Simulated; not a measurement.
# Relaxation around Bi on the O site in La₂O₃

Bi on the O site in La₂O₃, a crystal with space group P3̄m1: neutral, in a supercell of 40 atoms whose total spin moment was set to 1 μB. The atoms were relaxed with PBEsol.

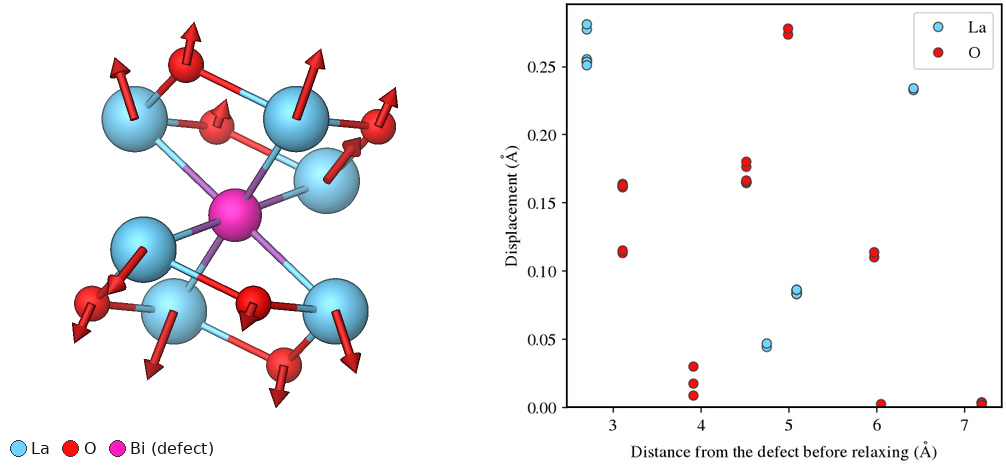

Left: the surroundings of the defect before relaxing, with arrows 5 times as long as the displacements. Right: how far each other atom moves.

The nearest neighbours of the Bi atom are six La. Their distance from it grows from 2.70 to 2.93 Å on average. The largest displacement of another atom is 0.28 Å; beyond 3.9 Å, half the shortest distance between a defect and its periodic image, no atom moves by more than 0.28 Å.

Run time: 9.7 min on 2 threads of Arm Neoverse N1, shared host (relaxation of atoms, PBEsol, spin-polarised, La16BiO23, 40 atoms, k-mesh 1×1×1, cutoff 420 eV).
